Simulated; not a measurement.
# Cs2PdCl4 (P4/mmm): one cell, many starting occupations

DFT+U has many self-consistent solutions. How far apart do the states of Cs2PdCl4 (P4/mmm) lie when only the starting occupations change? Cell and atoms stay fixed.

Program: an electronic-structure code. Level of theory: DFT PBE+U (U_eff = 4 eV on Pd d), plane waves, PAW. These are calculated values, not measurements.

## 1. The structure to begin with

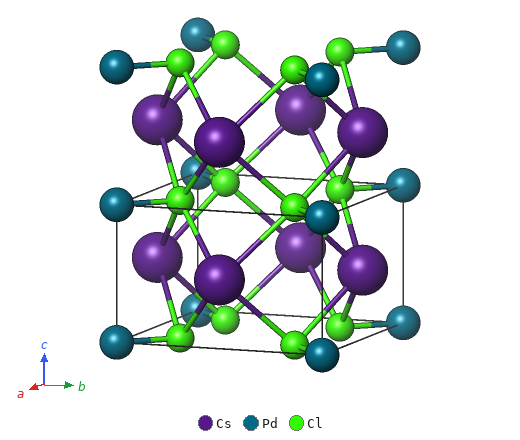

Start, viewed slightly off an axis; caesium purple, palladium blue, chlorine green. 1×1×2 cells are drawn. Atoms on the faces are drawn again on the opposite ones.

Structure file:

```cif
data_structure
_symmetry_space_group_name_H-M 'P 1'
_symmetry_Int_Tables_number 1
_cell_length_a 7.4158
_cell_length_b 7.4158
_cell_length_c 4.6792
_cell_angle_alpha 90.000
_cell_angle_beta 90.000
_cell_angle_gamma 90.000
_cell_volume 257.33
loop_
_atom_site_label
_atom_site_type_symbol
_atom_site_fract_x
_atom_site_fract_y
_atom_site_fract_z
_atom_site_occupancy
Cs1 Cs 0.00000 0.50000 0.50000 1
Cs2 Cs 0.50000 0.00000 0.50000 1
Pd1 Pd 0.00000 0.00000 0.00000 1
Cl1 Cl 0.22100 0.22100 0.00000 1
Cl2 Cl 0.77900 0.22100 0.00000 1
Cl3 Cl 0.77900 0.77900 0.00000 1
Cl4 Cl 0.22100 0.77900 0.00000 1
```

Magnetic order typed: ferromagnetic.

The runs: from atoms, symmetry kept, no search; natural orbitals of the symmetric run, filled by rank; random orbitals: single harmonics, first filling; random orbitals: fully mixed, first filling; random orbitals: drawn by pairs, first filling; from atoms, default search.

## 2. From atoms, symmetry kept, no search

The input, input.yaml:

```yaml
crystal:
  lattice:
    - [7.41579957, 0.0, 0.0]
    - [0.0, 7.41579957, 0.0]
    - [0.0, 0.0, 4.67919973]
  atoms:
    - { symbol: Cs, position: [0.0, 0.5, 0.5] }
    - { symbol: Cs, position: [0.5, 0.0, 0.5] }
    - { symbol: Pd, position: [0.0, 0.0, 0.0], spin: 2.0 }
    - { symbol: Cl, position: [0.221, 0.221, 0.0] }
    - { symbol: Cl, position: [0.779, 0.221, 0.0] }
    - { symbol: Cl, position: [0.779, 0.779, 0.0] }
    - { symbol: Cl, position: [0.221, 0.779, 0.0] }
basis:
  ecutwfc: 420
  ecutrho_ratio: 4
kpoints:
  mp_grid: { grid: [3, 3, 4] }
hamiltonian:
  xc: pbe
  hubbard: { sites: [{ site: 2, l: d, u_eff: 4.0 }] }
scf:
  occupations: { method: gaussian, width: 0.05 }
  lower_state_search: "off"
  max_iter: 150
output:
  forces: true
  stress: true
  eigenvalues: true
  populations: true
  hubbard: { sites: [{ site: 2, l: d }] }
magnetization:
  spin_polarized: true
```

Command:

```bash
> dft run input.yaml --threads 4 --pin off --max-ram 6144MiB --backend cpu --events-out ev --progress --plain --runs-dir out
```

Standard output, shortened:

```text
Warning: RAYON_NUM_THREADS=4 ignored (pool sized by the plan → 4); use --threads N
Cs: projections on atomic orbitals take those of the free atom [Kr 4d10] 5s2 5p6 6s1, of charge +0.00 (hamiltonian.pseudopotentials.projection_atoms); the dataset's partial waves leave at most 8.5e-6 of an orbital's norm unspanned inside its sphere
Pd: projections on atomic orbitals take those of the free atom [Ar 3d10] 4s2 4p6 4d10, of charge +0.00 (hamiltonian.pseudopotentials.projection_atoms); the dataset's partial waves leave at most 1.0e-5 of an orbital's norm unspanned inside its sphere
Cl: projections on atomic orbitals take those of the free atom [Ne] 3s2 3p5, of charge +0.00 (hamiltonian.pseudopotentials.projection_atoms); the dataset's partial waves leave at most 2.1e-7 of an orbital's norm unspanned inside its sphere
[...]
Pseudopotentials: kind: paw
[...]
WARN: the starting moments were not kept: the SCF closed with an absolute magnetisation of 7.3e-7 μB, where they sum to 2 μB in size (1 site). That is at most 0.1 of that sum. Measured as dr2_m measures the in/out step, that magnetisation stands 6.2e-14 eV from none, at or under the [...]
--- Band table (eV; the first three rows and the last of 18) ---
[...]
Occupation matrices written to <dir>
--- Löwdin populations: 7 sites ---
  site symbol       q [e]    m [muB]
     0     Cs      8.2143    -0.0000
     1     Cs      8.2143    -0.0000
     2     Pd     17.0165    -0.0000
     3     Cl      7.5526     0.0000
     4     Cl      7.5526     0.0000
     5     Cl      7.5526     0.0000
     6     Cl      7.5526     0.0000
  spilling = 0.005381 (of n_electrons = 64.000000)
--- Occupation matrices: 1 shell (run DFT+U table (all-electron-ortho-atomic); ε = 8.63e-5) ---
  Pd2 d_4D: site group D4h (4/mmm)
  Pd2 d_4D up     Tr n = 4.5136  λ = 0.550 0.982 0.992 0.995 0.995  [xy 1.00 B2g(1.00) | z2 1.00 A1g(1.00) | x2-y2 1.00 B1g(1.00) | 2× xz 0.50 Eg(1.00)]
  Pd2 d_4D dn     Tr n = 4.5136  λ = 0.550 0.982 0.992 0.995 0.995  [xy 1.00 B2g(1.00) | z2 1.00 A1g(1.00) | x2-y2 1.00 B1g(1.00) | 2× xz 0.50 Eg(1.00)]
  Tr n, λ and their labels are of the run-group-symmetrised matrices; stabiliser: 32 of 32 elements of G0×{1,Θ} (closed), max defect 2.6e-7 at τ = 1.8e-5
```

Run time: 13 s. Hardware: 4 threads of Intel Xeon Platinum 8259CL at 2.50GHz (Skylake/Cascade Lake), shared host; peak memory 0.84 GiB.

End state: a gap on the mesh of 2.60 eV, pressure 1.1 GPa, no moment over 0.05 μB in any sphere, largest force component 0.15 eV/Å, 16 symmetry operations imposed.

How the shells are filled (orbitals counted by the eigenvalues of the occupation matrices):

| shell | channel | electrons | over 0.8 | 0.2 to 0.8 | under 0.2 |
| --- | --- | --- | --- | --- | --- |
| Pd 4d (atom 3) | up | 4.51 | 4 | 1 | 0 |
| Pd 4d (atom 3) | down | 4.51 | 4 | 1 | 0 |

## 3. Natural orbitals of the symmetric run, filled by rank

input.yaml, as its differences from that of step 2:

```diff
@@ -20,3 +20,21 @@
   xc: pbe
-  hubbard: { sites: [{ site: 2, l: d, u_eff: 4.0 }] }
+  hubbard:
+    sites:
+      - { site: 2, l: d, u_eff: 4.0, starting_ns: [{ spin: up, occupation_matrix: s2up }, { spin: down, occupation_matrix: s2down }] }
+    occupation_matrices:
+      s2up:
+        matrix:
+          - [0.97, 0.0, 0.0, 0.0, 0.0]
+          - [0.0, 0.97, 0.0, 0.0, 0.0]
+          - [0.0, 0.0, 0.97, 0.0, 0.0]
+          - [0.0, 0.0, 0.0, 0.97, 0.0]
+          - [0.0, 0.0, 0.0, 0.0, 0.97]
+      s2down:
+        matrix:
+          - [0.02, 0.0, 0.0, 0.0, 0.0]
+          - [0.0, 0.97, 0.0, 0.0, 0.0]
+          - [0.0, 0.0, 0.97, 0.0, 0.0]
+          - [0.0, 0.0, 0.0, 0.97, 0.0]
+          - [0.0, 0.0, 0.0, 0.0, 0.02]
+    ns_hold: { iters: 10 }
 scf:
@@ -31,2 +49,6 @@
   hubbard: { sites: [{ site: 2, l: d }] }
+  write_density: true
+  write_potential: true
+  elf: true
+  volumetric_format: npy
 magnetization:
```

The typed matrices put 0.97 on the chosen orbitals and 0.02 on the others, and are held for 10 cycles.

Command:

```bash
> dft run input.yaml --threads 4 --pin off --max-ram 6144MiB --backend cpu --events-out ev --progress --plain --runs-dir out
```

Standard output, shortened:

```text
Warning: RAYON_NUM_THREADS=4 ignored (pool sized by the plan → 4); use --threads N
Cs: projections on atomic orbitals take those of the free atom [Kr 4d10] 5s2 5p6 6s1, of charge +0.00 (hamiltonian.pseudopotentials.projection_atoms); the dataset's partial waves leave at most 8.5e-6 of an orbital's norm unspanned inside its sphere
Pd: projections on atomic orbitals take those of the free atom [Ar 3d10] 4s2 4p6 4d10, of charge +0.00 (hamiltonian.pseudopotentials.projection_atoms); the dataset's partial waves leave at most 1.0e-5 of an orbital's norm unspanned inside its sphere
[...]
WARN: the starting moments were not kept: the SCF closed with an absolute magnetisation of 1.0e-5 μB, where they sum to 2 μB in size (1 site). That is at most 0.1 of that sum. Measured as dr2_m measures the in/out step, that magnetisation stands 1.2e-11 eV from none, at or under the [...]
WARN: The input density's exchange-correlation potential varies sharply where the density is thin. Do not read a vacuum level from v_tot or v_xc, or from such a field of the output density. On a cell that repeats whose density bears no net charge and no dipole along the vacuum's axis use [...]
--- Occupation matrices: 1 shell (run DFT+U table (all-electron-ortho-atomic); ε = 1.57e-4) ---
  Pd2 d_4D: site group D4h (4/mmm)
  Pd2 d_4D up     Tr n = 4.5136  λ = 0.550 0.982 0.992 0.995 0.995  [xy 1.00 B2g(1.00) | z2 1.00 A1g(1.00) | x2-y2 1.00 B1g(1.00) | 2× xz 0.50 Eg(1.00)]
  Pd2 d_4D dn     Tr n = 4.5136  λ = 0.550 0.982 0.992 0.995 0.995  [xy 1.00 B2g(1.00) | z2 1.00 A1g(1.00) | x2-y2 1.00 B1g(1.00) | 2× xz 0.50 Eg(1.00)]
  specified occupation → Pd2 d_4D up: matrix, ‖Δ‖_F = 0.4227, Tr Δ = +0.3364, displaced = 0.2522, d_λ = 0.4227; orbital distance = 0.0000
  specified occupation → Pd2 d_4D dn: matrix, ‖Δ‖_F = 1.0992, Tr Δ = -1.5636, displaced = 0.7818, d_λ = 1.0992; orbital distance = 0.0000
  Tr n, λ and their labels are of the run-group-symmetrised matrices; stabiliser: 32 of 32 elements of G0×{1,Θ} (closed), max defect 3.2e-6 at τ = 3.3e-5
```

It took 16 s on 4 threads of Intel Xeon Platinum 8259CL at 2.50GHz (Skylake/Cascade Lake), shared host; peak memory 0.84 GiB.

It ends with a gap on the mesh of 2.60 eV, pressure 1.1 GPa, no moment over 0.05 μB in any sphere, largest force component 0.15 eV/Å, 16 symmetry operations imposed. The program reports that the typed filling wasn't kept.

The shells' filling, with natural orbitals sorted by occupation:

| shell | channel | electrons | over 0.8 | 0.2 to 0.8 | under 0.2 |
| --- | --- | --- | --- | --- | --- |
| Pd 4d (atom 3) | up | 4.51 | 4 | 1 | 0 |
| Pd 4d (atom 3) | down | 4.51 | 4 | 1 | 0 |

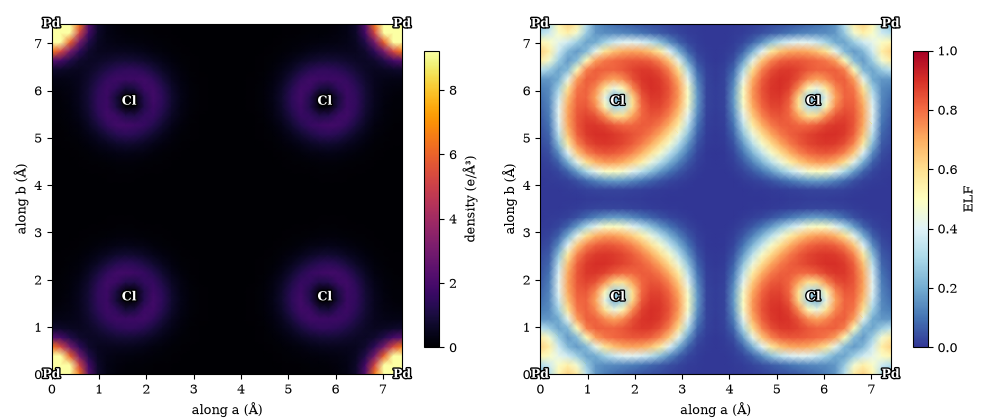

Density (left) and ELF (right) in a lattice plane of the grid's cell (edges 7.42 and 7.42 Å, at 0.000 of the third edge), which holds Pd and Cl. Only atoms in the plane are labelled; the density scale stops at 9.23 e/Å³. Both are smooth fields of the valence electrons: close to the nuclei they are not physical.

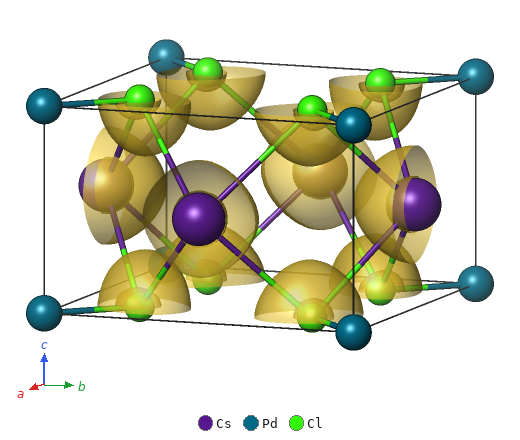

Surface of ELF = 0.76, drawn in one cell.

The highest ELF values outside the cores: 0.90 beside Cl, off the lines to its neighbours, 0.8 Å from Cl; 0.82 in the shell around Cl, 0.8 Å from Cl.

(Part 1 of 4 ends here.)
